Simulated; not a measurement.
# GaP: band edges, effective masses and transport

Wanted: the gap, valleys, effective masses and constant-relaxation-time transport of GaP.

Main program and level: unnamed code; DFT LDA, scalar-relativistic, plane waves, norm-conserving pseudopotentials.

### Step 1. The starting structure

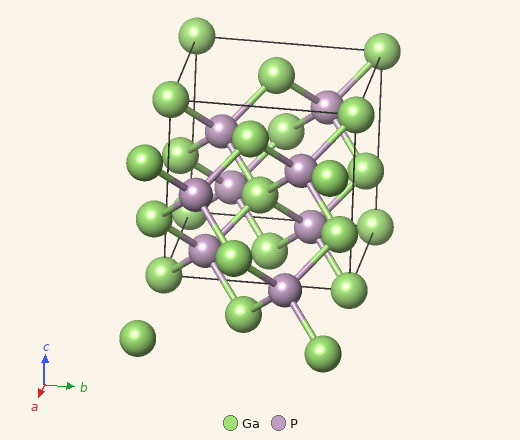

Start, viewed slightly off an axis; gallium green, phosphorus pink. 2×1×1 cells are drawn. This picture shows the conventional cell, with its axes. Bonds to atoms that aren't drawn are left out. Some periodic images of atoms are drawn too.

### Step 2. A first look on a coarse mesh

A coarse mesh with broad smearing shows cheaply whether there is a gap and how far the cell is from rest. The later settings follow from it.

Contents of input.yaml:

```yaml
crystal:
  lattice:
    - [0.0, 2.72525, 2.72525]
    - [2.72525, 0.0, 2.72525]
    - [2.72525, 2.72525, 0.0]
  atoms:
    - { symbol: Ga, position: [0.0, 0.0, 0.0] }
    - { symbol: P, position: [0.75, 0.75, 0.75] }
kpoints:
  mp_grid: { grid: [6, 6, 6] }
hamiltonian:
  xc: lda
  pseudopotentials: { kind: nc }
scf:
  occupations: { method: gaussian, width: 0.1 }
output:
  forces: true
  stress: true
  eigenvalues: true
```

Run with:

```bash
dft run input.yaml --threads 4 --pin off --max-ram 9216MiB --backend cpu --events-out ev --progress --plain --runs-dir out
```

Numbers of over 12 decimals in the logs are rounded to 6 here.

Log:

```text
Engine: dft, x86_64-unknown-linux-gnu
Pseudopotentials: kind: nc
Pseudopotential: Ga, nc, valence charge 13, recommended cutoff 1088.45545 eV (normal), Ga.nc.paw (PseudoDojo's, or run here from an input of PseudoDojo's)
Pseudopotential: P, nc, valence charge 5, recommended cutoff 653.07327 eV (normal), P.nc.paw (PseudoDojo's, or run here from an input of PseudoDojo's)
Functional definition: SPW92
  exchange = slater_x
  correlation = pw_c
Crystal: 2 atoms, lattice volume = 40.481 Å³
Basis set: ecut = 1088.45545 eV, 3287 PW (Γ)
Bands: 13, of which v1, the nominal top of the filled ones, is band 9 counted from 1 (8 counted from 0)
Symmetry: 24 space group operations
Space group: F-43m (ITA 216), of the structure as read, at distance tolerance 3.4e-5 Å
k-points: 16 of 216 (time reversal used)
Non-local potential: Ga, projectors of the file, l = 0: 2, l = 1: 2, l = 2: 2
Non-local potential: P, projectors of the file, l = 0: 2, l = 1: 2, l = 2: 2
Initial density: superposition of atomic densities (chi_scale 0.1, normalization cell, long waves kept (reshape's long-wave potential 0.00 eV rms))
Initial wavefunctions: pseudopotential atomic-orbital guess
Functional: x = slater, c = lda
SCF iter   1: F=—  HF=-2268.209870 eV  |F-HF|=—  |Δ(HF+E_count)|=         —  Δρ=3.82e-2  dr2=6.18e-1  ethr=3.10e-3  ⟨swp⟩=6.0  Hψ=1395  notcnv=0
preconditioner: auto → none  [insulator: Δε(μ)=1.800 eV  Ē_g=15.367 eV  σ=0.100 eV  W_gap=1.00  n_scr=14 (ndim 8)  ℏωp=24.8 eV  f_vac=0.000  D(μ)=0.00/eV (n_scr^D=0)  ε∞_Penn≈3.6]
SCF iter   2: F=—  HF=-2268.040903 eV  |F-HF|=—  |Δ(HF+E_count)|=   1.69e-1  Δρ=1.68e-2  dr2=7.93e-2  ethr=3.10e-3  ⟨swp⟩=2.6  Hψ=424  notcnv=0
SCF iter   3: F=—  HF=-2268.023791 eV  |F-HF|=—  |Δ(HF+E_count)|=   1.71e-2  Δρ=4.80e-3  dr2=7.95e-3  ethr=4.41e-4  ⟨swp⟩=2.6  Hψ=292  notcnv=0
SCF iter   4: F=—  HF=-2268.021760 eV  |F-HF|=—  |Δ(HF+E_count)|=   2.03e-3  Δρ=7.60e-4  dr2=9.11e-5  ethr=4.41e-5  ⟨swp⟩=2.2  Hψ=258  notcnv=0
SCF iter   5: F=—  HF=-2268.021837 eV  |F-HF|=—  |Δ(HF+E_count)|=   7.73e-5  Δρ=1.25e-4  dr2=1.97e-6  ethr=5.06e-7  ⟨swp⟩=2.8  Hψ=370  notcnv=0
SCF iter   6: F=—  HF=-2268.021837 eV  |F-HF|=—  |Δ(HF+E_count)|=   9.91e-8  Δρ=6.20e-5  dr2=6.64e-7  ethr=5.56e-10  ⟨swp⟩=7.8  Hψ=1261  notcnv=0
SCF iter   7: F=-2268.021837 eV  HF=-2268.021837 eV  |F-HF|=3.89e-8  |Δ(HF+E_count)|=   2.88e-7  Δρ=1.56e-5  dr2=4.36e-8  ethr=5.56e-10  ⟨swp⟩=4.0  Hψ=903  notcnv=0
SCF 1 converged in 7 iterations: F = -2268.021837 eV  dr2 = 4.36e-8
SCF converged after 7 iterations
Free energy (F): -2268.021837 eV
Harris-Foulkes:  -2268.021837 eV  (|F-HF|=3.89e-8)
Internal energy: -2268.021837 eV  (E = F + TS)
E sigma→0 (E₀):  -2268.021837 eV
Fermi energy:    8.113540 eV
--- Per-component energies (eV) ---
  E_band       = -55.088793
  E_kinetic    = 1770.596771
  E_local      = -1814.722474  (includes V_loc(G=0)·N_el)
  E_nonlocal   = -1005.956151
  E_hartree    = 710.599568
  E_xc         = -615.894608
  E_vxc        = -426.215151  (∫ρ·V_xc dr)
  E_ewald      = -1312.644944
  E_smearing   = -0.000000  (= −TS)
  E_closure    = 0.000000  (closes the sum)
  Σ components = -2268.021837   (vs F -2268.021837, Δ=0.00e0)
--- Forces (eV/Å), atoms counted from 1 ---
  atom   1  Ga    -0.00000000    -0.00000000     0.00000000
  atom   2  P      0.00000000    -0.00000000    -0.00000000
  max |Σ_I F_I| component: 7.40e-17 eV/Å
--- Stress (GPa, compression-positive) ---
       -2.884160       0.000000      -0.000000
        0.000000      -2.884160       0.000000
        0.000000       0.000000      -2.884160
  P = ⅓ Tr σ = -2.8842 GPa (-28.842 kbar)
--- Band table (eV; the first three rows and the last of 16) ---
  k-point 0: bands = [... 5 lower, -5.1540, 7.3667, 7.3667, 7.3667, 8.9675, 11.1579, 11.1579, 11.1579]
  k-point 1: bands = [... 5 lower, -4.7979, 4.9235, 6.9900, 6.9900, 9.6105, 11.7103, 11.7103, 12.2483]
  k-point 2: bands = [... 5 lower, -3.8459, 2.0902, 6.4499, 6.4499, 9.0928, 12.0912, 12.0912, 14.7742]
  k-point 15: bands = [... 5 lower, -2.0821, 0.6612, 3.9509, 4.0578, 10.7195, 10.8957, 14.7862, 14.8128]
```

The job ended after 2.7 s (4 threads of Intel Xeon at 2.50GHz (Skylake/Cascade Lake), shared host; peak memory 0.37 GiB; 5.7 s of CPU time).

In the SCF lines HF is the Harris–Foulkes energy and dr2 the Hartree energy of the density residual, in eV; the loop may stop once dr2 is under the threshold and the program's other checks hold. Hψ counts applications of the Hamiltonian.

This step gave:

```
free energy                         : -2268.0218 eV
pressure                            : -2.884 GPa
energy per atom                     : -1134.0109 eV
volume per atom                     : 20.24 Å³/atom
VBM k                               : 0, 0, 0
CBM k                               : 0, 0, -0.5
gap on the ground-state mesh        : 1.498 eV
direct gap on the ground-state mesh : 1.601 eV
```

The cell starts stretched (-2.9 GPa), and the mesh shows a gap of 1.50 eV.

### Step 3. Relaxation

Gaps and masses hang on the geometry, which is therefore relaxed at this level first.

input.yaml, the sections that differ from step 2:

```yaml
kpoints:
  mp_grid: { grid: [8, 8, 8] }
scf:
  occupations: { method: gaussian, width: 0.02 }
relax:
  adjacent_minimum: "off"
  f_tol: 0.005
  max_steps: 80
  cell: { stress_tol: 0.05 }
# crystal, hamiltonian, output: as in step 2
```

Log:

```text
[...]
Crystal: 2 atoms, lattice volume = 40.481 Å³
Basis set: ecut = 1088.45545 eV, 3287 PW (Γ)
Bands: 13, of which v1, the nominal top of the filled ones, is band 9 counted from 1 (8 counted from 0)
Symmetry: 24 space group operations
[...]
k-points: 29 of 512 (time reversal used)
[...]
SCF iter   1: F=—  HF=-2268.221527 eV  |F-HF|=—  |Δ(HF+E_count)|=         —  Δρ=3.79e-2  dr2=6.08e-1  ethr=3.10e-3  ⟨swp⟩=6.4  Hψ=2603  notcnv=0
[...]
SCF iter   7: F=-2268.037233 eV  HF=-2268.037233 eV  |F-HF|=3.88e-8  |Δ(HF+E_count)|=   2.84e-7  Δρ=1.56e-5  dr2=4.35e-8  ethr=5.56e-10  ⟨swp⟩=4.0  Hψ=1628  notcnv=0
SCF 1 converged in 7 iterations: F = -2268.037233 eV  dr2 = 4.35e-8
relax step   1: F+E_penalty+E_count = -2268.03723346 eV  Δ(F+E_penalty+E_count) = +0.000e0 eV  max|allowed force component| = 3.886e-16 eV/Å  Δτ_max = 0.0000 Å  P = -2.901 GPa  Ω = 40.481 Å³  (7 SCF iters, dr2 threshold 1.00e-7 eV, accepted)
Crystal: 2 atoms, lattice volume = 39.509 Å³
Basis set: ecut = 1088.45545 eV, 3215 PW (Γ)
[...]
iter 1 solved again at ethr=5.63e-6 eV; its pass at ethr=3.10e-3 eV (dr2=1.01e-3 eV) is discarded
[...]
SCF iter   4: F=-2268.049101 eV  HF=-2268.049101 eV  |F-HF|=8.93e-9  |Δ(HF+E_count)|=   1.91e-6  Δρ=3.44e-5  dr2=1.91e-7  ethr=1.11e-9  ⟨swp⟩=5.0  Hψ=2301  notcnv=0
SCF 2 converged in 4 iterations: F = -2268.049101 eV  dr2 = 1.91e-7
relax step   2: F+E_penalty+E_count = -2268.04910093 eV  Δ(F+E_penalty+E_count) = -1.187e-2 eV  max|allowed force component| = 2.220e-16 eV/Å  Δτ_max = 0.0000 Å  P = -0.911 GPa  Ω = 39.509 Å³  energy of the carried Pulay correction = +1.754e-4 eV  (4 SCF iters, dr2 threshold 2.00e-7 eV, accepted)
Crystal: 2 atoms, lattice volume = 39.080 Å³
Basis set: ecut = 1088.45545 eV, 3143 PW (Γ)
[...]
SCF iter   4: F=-2268.050342 eV  HF=-2268.050342 eV  |F-HF|=4.38e-9  |Δ(HF+E_count)|=   3.01e-7  Δρ=1.58e-5  dr2=4.12e-8  ethr=1.11e-9  ⟨swp⟩=7.2  Hψ=2093  notcnv=0
SCF 3 converged in 4 iterations: F = -2268.050342 eV  dr2 = 4.12e-8
relax step   3: F+E_penalty+E_count = -2268.05034208 eV  Δ(F+E_penalty+E_count) = -1.241e-3 eV  max|allowed force component| = 3.816e-17 eV/Å  Δτ_max = 0.0000 Å  P = +0.055 GPa  Ω = 39.080 Å³  energy of the carried Pulay correction = +2.544e-4 eV  (4 SCF iters, dr2 threshold 2.00e-7 eV, accepted)
[...]
relax step   4: F+E_penalty+E_count = -2268.05034174 eV  Δ(F+E_penalty+E_count) = +3.415e-7 eV  max|allowed force component| = 7.401e-17 eV/Å  Δτ_max = 0.0000 Å  P = +0.000 GPa  Ω = 39.103 Å³  energy of the carried Pulay correction = +2.501e-4 eV  (3 SCF iters, dr2 threshold 7.43e-9 eV, accepted)
[...]
SCF iter   4: F=-2268.050177 eV  HF=-2268.050177 eV  |F-HF|=2.27e-12  |Δ(HF+E_count)|=  8.28e-11  Δρ=1.91e-7  dr2=5.14e-12  ethr=1.00e-12  ⟨swp⟩=7.2  Hψ=1965  notcnv=0
SCF 5 converged in 4 iterations: F = -2268.050177 eV  dr2 = 5.14e-12
relax step   5: F+E_penalty+E_count = -2268.05017655 eV  Δ(F+E_penalty+E_count) = +1.652e-4 eV  max|allowed force component| = 4.395e-17 eV/Å  Δτ_max = 0.0000 Å  P = -0.017 GPa  Ω = 39.103 Å³  stress off target by 1.72e-2 GPa  SCF on the basis re-selected at this cell (its energy is not comparable with the rows above)  (4 SCF iters)
basis re-selected at this cell: Δ(F+E_penalty+E_count) = +1.652e-4 eV, ΔP = -0.018 GPa vs the last step (what re-selecting the basis moved, of the pressure what is left beyond the Pulay correction that the steps carried, after the strain that the cell walked since its last selection, with what the two solves' SCF thresholds leave and, on support functions, any second-order correction that the steps lacked; it is no m [...]
SCF converged after 4 iterations
Free energy (F): -2268.050177 eV
[...]
Internal energy: -2268.050177 eV  (E = F + TS)
E sigma→0 (E₀):  -2268.050177 eV
Fermi energy:    8.540669 eV
[...]
--- Stress (GPa, compression-positive) ---
       -0.017220      -0.000000      -0.000000
       -0.000000      -0.017220       0.000000
       -0.000000       0.000000      -0.017220
  P = ⅓ Tr σ = -0.0172 GPa (-0.172 kbar)
--- Band table (eV; the first three rows and the last of 29) ---
  k-point 0: bands = [... 5 lower, -4.9626, 7.8215, 7.8215, 7.8215, 9.7126, 11.6091, 11.6091, 11.6091]
  k-point 1: bands = [... 5 lower, -4.7509, 6.1391, 7.5749, 7.5749, 10.2883, 11.9769, 11.9769, 12.2466]
  k-point 2: bands = [... 5 lower, -4.1493, 3.8084, 7.1174, 7.1174, 9.9322, 12.4968, 12.4968, 14.1813]
  k-point 28: bands = [... 5 lower, -1.6924, 1.0264, 4.0398, 4.1830, 12.4309, 12.7378, 13.8282, 13.8941]
--- Relaxed structure (4 steps of the walk, 4 accepted, 1 SCFs on fresh bases) ---
  F+E_penalty+E_count = -2268.05017655 eV   max|allowed force component| = 4.395e-17 eV/Å   (the final SCF, on the basis selected at the relaxed cell)
  cell:  # Å, volume = 39.1031 Å³
    - [0, 2.693977, 2.693977]
    - [2.693977, 0, 2.693977]
    - [2.693977, 2.693977, 0]
  atoms:
    - { symbol: Ga, position: [0, 0, 0] }
    - { symbol: P, position: [0.75, 0.75, 0.75] }
```

Elapsed: 23 s, on 4 threads; peak memory 0.45 GiB.

Relaxation path:

| step | energy less that of the first step (eV) | largest force component (eV/Å) | pressure (GPa) | volume (Å³) |
| --- | --- | --- | --- | --- |
| 1 | 0.0000 | 0.0000 | -2.90 | 40.48 |
| 2 | -0.0119 | 0.0000 | -0.91 | 39.51 |
| 3 | -0.0131 | 0.0000 | 0.05 | 39.08 |
| 4 | -0.0131 | 0.0000 | 0.00 | 39.10 |
| 5* | -0.0129 | 0.0000 | -0.02 | 39.10 |

Relaxation steps marked * repeat the geometry before them on a plane-wave basis chosen anew for their cell, so energy and pressure can jump there.

Forces are held to the 24 operations that the run works with; a distortion that breaks them can't arise in this run.

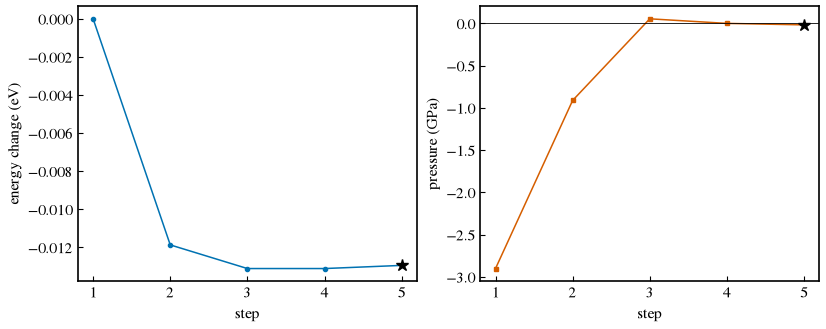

Energy and pressure along the relaxation. Stars mark steps on a basis chosen anew.

```csv
"conventional cell, symmetrised",before,after,change
a (Å),5.451,5.388,-1.1 %
b (Å),5.451,5.388,-1.1 %
c (Å),5.451,5.388,-1.1 %
volume (Å³/atom),20.24,19.55,-3.4 %
```

The relaxed structure:

```
Ga P
1.0
     0.00000    2.69398    2.69398
     2.69398    0.00000    2.69398
     2.69398    2.69398    0.00000
Ga P
1 1
Direct
  0.00000 0.00000 0.00000
  0.75000 0.75000 0.75000
```

This step gave:

```
free energy                         : -2268.0502 eV
pressure                            : -0.01722 GPa
energy per atom                     : -1134.0251 eV
volume per atom                     : 19.55 Å³/atom
CBM k                               : 0, -0.5, -0.5
gap on the ground-state mesh        : 1.438 eV
direct gap on the ground-state mesh : 1.891 eV
```

The relaxation ends with a pressure of -0.02 GPa.

### Step 4. Tight relaxation

The runs that follow take small differences, which need a base closer to rest than an ordinary relaxation gives.

input.yaml, the sections that differ from step 3:

```yaml
crystal:
  lattice:
    - [0.0, 2.693976568, 2.693976568]
    - [2.693976568, 0.0, 2.693976568]
    - [2.693976568, 2.693976568, 0.0]
  atoms:
    - { symbol: Ga, position: [0.0, 0.0, 0.0] }
    - { symbol: P, position: [0.75, 0.75, 0.75] }
scf:
  occupations: { method: fixed }
relax:
  adjacent_minimum: "off"
  f_tol: 0.001
  max_steps: 60
  cell: { stress_tol: 0.01 }
# kpoints, hamiltonian, output: as in step 3
```

Log:

```text
[...]
Crystal: 2 atoms, lattice volume = 39.103 Å³
Basis set: ecut = 1088.45545 eV, 3143 PW (Γ)
Bands: 13, of which v1, the nominal top of the filled ones, is band 9 counted from 1 (8 counted from 0)
Symmetry: 24 space group operations
[...]
k-points: 29 of 512 (time reversal used)
[...]
k-point 28: bands = [... 5 lower, -1.6910, 1.0276, 4.0410, 4.1841, 12.4327, 12.7402, 13.8300, 13.8963]
--- Relaxed structure (2 steps of the walk, 2 accepted, 1 SCFs on fresh bases) ---
[...]
cell:  # Å, volume = 39.0980 Å³
    - [0, 2.693859, 2.693859]
    - [2.693859, 0, 2.693859]
    - [2.693859, 2.693859, 0]
  atoms:
    - { symbol: Ga, position: [0, 0, 0] }
    - { symbol: P, position: [0.750000, 0.750000, 0.750000] }
[key lines of the parts left out:]
SCF converged after 5 iterations
Free energy (F): -2268.050177 eV
Fermi energy:    7.823283 eV
P = ⅓ Tr σ = -0.0055 GPa (-0.055 kbar)
```

It took 13 s on 4 threads; peak memory 0.45 GiB.

Little changed from the start: no atom moved by 0.005 Å and no cell edge by 0.1 %.

This step gave:

```
pressure                            : -0.005461 GPa
direct gap on the ground-state mesh : 1.892 eV
```

### Step 5. Band mesh and path

A mesh of 16×16×16 points at fixed density shows where the extrema lie and feeds the interpolation.

Contents of input.yaml:

```yaml
crystal:
  lattice:
    - [0.0, 2.6938592258, 2.6938592258]
    - [2.6938592258, 0.0, 2.6938592258]
    - [2.6938592258, 2.6938592258, 0.0]
  atoms:
    - { symbol: Ga, position: [0.0, 0.0, 0.0] }
    - { symbol: P, position: [0.75, 0.75, 0.75] }
kpoints:
  mp_grid: { grid: [8, 8, 8] }
  band_path:
    path:
      - [[0.0, 0.0, 0.0], [-0.5, -0.5, 0.0], [-0.375, -0.375, 0.25]]
      - [[-0.375, 0.0, 0.375], [0.0, 0.0, 0.0], [0.0, 0.0, 0.5], [-0.5, -0.25, 0.25], [-0.5, -0.5, 0.0]]
    npoints: 8
hamiltonian:
  xc: lda
  pseudopotentials: { kind: nc }
scf:
  occupations: { method: gaussian, width: 0.01 }
  n_extra_bands: 8
output:
  eigenvalues: true
  boltztrap: { nscf_kmesh: [16, 16, 16] }
checkpoint:
  read: start.run
  write: ck
  compress: false
  write_wavefunctions: false
  write_every: 100000
```

Log:

```text
[...]
Crystal: 2 atoms, lattice volume = 39.098 Å³
Basis set: ecut = 1088.45545 eV, 3143 PW (Γ)
Bands: 17, of which v1, the nominal top of the filled ones, is band 9 counted from 1 (8 counted from 0)
Symmetry: 24 space group operations
[...]
k-points: 29 of 512 (time reversal used)
[...]
SCF iter   2: F=-2268.050177 eV  HF=-2268.050177 eV  |F-HF|=7.73e-12  |Δ(HF+E_count)|=   1.09e-8  Δρ=2.46e-7  dr2=9.62e-12  ethr=1.00e-12  ⟨swp⟩=5.5  Hψ=1832  notcnv=0
SCF 1 converged in 2 iterations: F = -2268.050177 eV  dr2 = 9.62e-12
NSCF: frozen V_eff on 50 k-points
[...]
SCF converged after 2 iterations
Free energy (F): -2268.050177 eV
[...]
Internal energy: -2268.050177 eV  (E = F + TS)
E sigma→0 (E₀):  -2268.050177 eV
Fermi energy:    8.542310 eV
[...]
--- Band table (eV; the first three rows and the last of 29) ---
  k-point 0: bands = [... 5 lower, -4.9619, 7.8233, 7.8233, 7.8233, 9.7155, 11.6108, 11.6108, 11.6108, ... 4 higher]
  k-point 1: bands = [... 5 lower, -4.7501, 6.1409, 7.5766, 7.5766, 10.2908, 11.9787, 11.9787, 12.2487, ... 4 higher]
  k-point 2: bands = [... 5 lower, -4.1484, 3.8099, 7.1190, 7.1190, 9.9345, 12.4986, 12.4986, 14.1838, ... 4 higher]
  k-point 28: bands = [... 5 lower, -1.6910, 1.0276, 4.0410, 4.1841, 12.4327, 12.7402, 13.8300, 13.8963, ... 4 higher]
```

It took 16 s on 4 threads; peak memory 0.47 GiB.

Electronic bands along the path, in eV, zero at the Fermi level of the run; v1 is the highest filled band, c1 the lowest empty one:

```csv
point,v3,v2,v1,c1,c2,c3,c4
Γ,-0.72,-0.72,-0.72,1.17,3.07,3.07,3.07
X,-7.73,-3.55,-3.55,0.72,0.93,9.97,9.97
U,-7.51,-4.89,-3.10,1.30,4.03,7.54,7.55
jump to K,-7.51,-4.89,-3.10,1.30,4.03,7.54,7.55
Γ,-0.72,-0.72,-0.72,1.17,3.07,3.07,3.07
L,-7.63,-1.90,-1.90,0.89,3.91,3.91,7.41
W,-7.51,-4.50,-4.36,3.89,4.20,5.29,5.35
X,-7.73,-3.55,-3.55,0.72,0.93,9.97,9.97
```

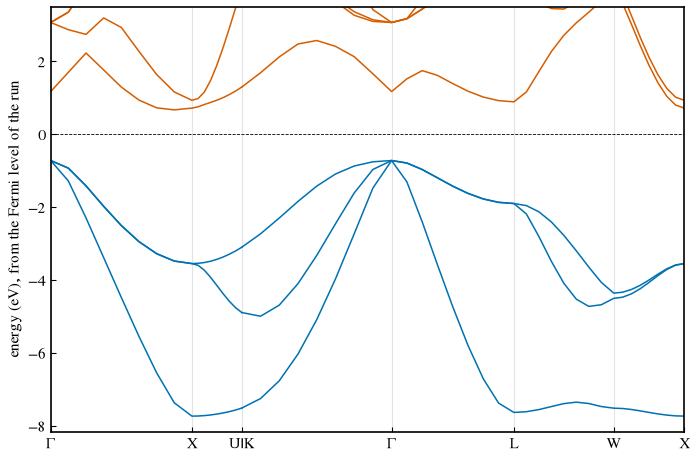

Electronic bands along the path; lines of filled and empty bands in two colours.

On this path the gap is indirect, 1.39 eV, with the valence top at Γ and the conduction bottom between Γ and X. The least direct gap is 1.89 eV.

### Step 6. Locating the extrema

An extremum need not lie on a mesh point. Small steps around each candidate give slope and curvature, and a Newton step moves towards the true extremum.

input.yaml, the sections that differ from step 5:

```yaml
kpoints:
  mp_grid: { grid: [8, 8, 8] }
output:
  eigenvalues: true
  eigenstates:
    kpoints:
      - [0.0, 0.4375, 0.4375]
      - [0.0, 0.464563294, 0.464563294]
      - [0.027063294, 0.4375, 0.464563294]
      - [0.027063294, 0.464563294, 0.4375]
      - [0.019136639, 0.456636639, 0.475773277]
      - [-0.019136639, 0.456636639, 0.4375]
      - [0.019136639, 0.475773277, 0.456636639]
      - [-0.019136639, 0.4375, 0.456636639]
      - [0.038273277, 0.456636639, 0.456636639]
      - [0.0, 0.418363361, 0.456636639]
      - [0.0, 0.410436706, 0.410436706]
      - [-0.027063294, 0.4375, 0.410436706]
      - [-0.027063294, 0.410436706, 0.4375]
      - [-0.019136639, 0.418363361, 0.399226723]
      - [0.019136639, 0.418363361, 0.4375]
      - [-0.019136639, 0.399226723, 0.418363361]
      - [0.019136639, 0.4375, 0.418363361]
      - [-0.038273277, 0.418363361, 0.418363361]
      - [0.0, 0.456636639, 0.418363361]
# crystal, hamiltonian, scf, checkpoint: as in step 5
```

Log:

```text
[...]
Crystal: 2 atoms, lattice volume = 39.098 Å³
Basis set: ecut = 1088.45545 eV, 3143 PW (Γ)
Bands: 17, of which v1, the nominal top of the filled ones, is band 9 counted from 1 (8 counted from 0)
Symmetry: 24 space group operations
[...]
k-points: 29 of 512 (time reversal used)
[...]
SCF iter   2: F=-2268.050177 eV  HF=-2268.050177 eV  |F-HF|=7.73e-12  |Δ(HF+E_count)|=   1.09e-8  Δρ=2.46e-7  dr2=9.62e-12  ethr=1.00e-12  ⟨swp⟩=5.5  Hψ=1832  notcnv=0
SCF 1 converged in 2 iterations: F = -2268.050177 eV  dr2 = 9.62e-12
[...]
SCF converged after 2 iterations
Free energy (F): -2268.050177 eV
[...]
Internal energy: -2268.050177 eV  (E = F + TS)
E sigma→0 (E₀):  -2268.050177 eV
Fermi energy:    8.542310 eV
[...]
--- Band table (eV; the first three rows and the last of 29) ---
  k-point 0: bands = [... 5 lower, -4.9619, 7.8233, 7.8233, 7.8233, 9.7155, 11.6108, 11.6108, 11.6108, ... 4 higher]
  k-point 1: bands = [... 5 lower, -4.7501, 6.1409, 7.5766, 7.5766, 10.2908, 11.9787, 11.9787, 12.2487, ... 4 higher]
  k-point 2: bands = [... 5 lower, -4.1484, 3.8099, 7.1190, 7.1190, 9.9345, 12.4986, 12.4986, 14.1838, ... 4 higher]
  k-point 28: bands = [... 5 lower, -1.6910, 1.0276, 4.0410, 4.1841, 12.4327, 12.7402, 13.8300, 13.8963, ... 4 higher]
```

Run time: 5.1 s. Hardware: 4 threads; peak memory 0.42 GiB.

[end of part 1 of 2]

[Launcher and loader lines and one remark on files are left out of these logs.]

[Logs are printed without paths, hosts, clocks, repeated set-up lines and the standing remarks that a program may print on its own settings, such as how far it seeks lower states.]

[Hosts, paths, dates, database ids (printed as entryN), source tags and the programs' standing remarks are cut or masked in the printed files.]
